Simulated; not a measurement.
# How the atoms sit in LiCd

LiCd (space group Fd3̄m, No. 227), with a = 6.606 Å. The picture shows the structure after relaxing cell and atoms with PBEsol.

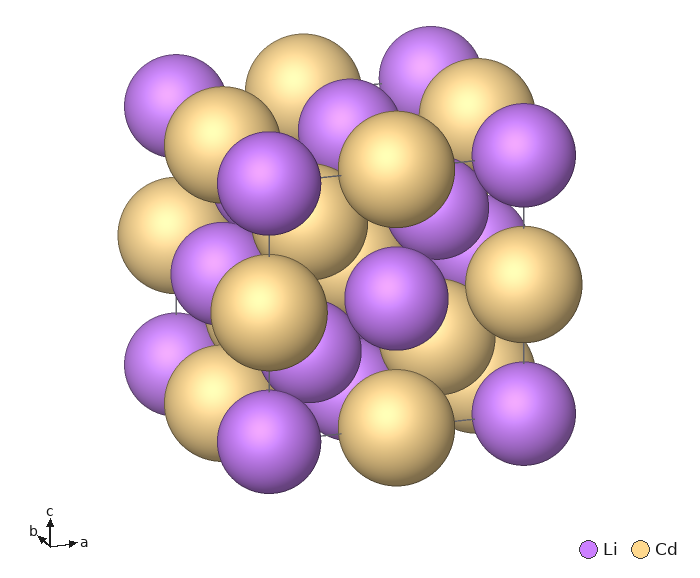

Balls are drawn so that nearest neighbours touch.

Each Li has ten Cd and four Li neighbours, eight at 2.86 Å and six at 3.30 Å. Around each Cd lie four Cd and four Li, at the corners of a regular cube, 2.86 Å away.

With 8 formula units in a cell of 288.3 Å³ the density is 5.50 g/cm³. The structure is taken as given: this run doesn't tell whether it is the form that the compound takes at room conditions.

Cost of the run (cell relaxation, PBEsol, LiCd, 4 atoms, k-mesh 10×10×10, cutoff 420 eV): 4.8 s of wall time on 4 threads of Arm Neoverse V1, shared host.
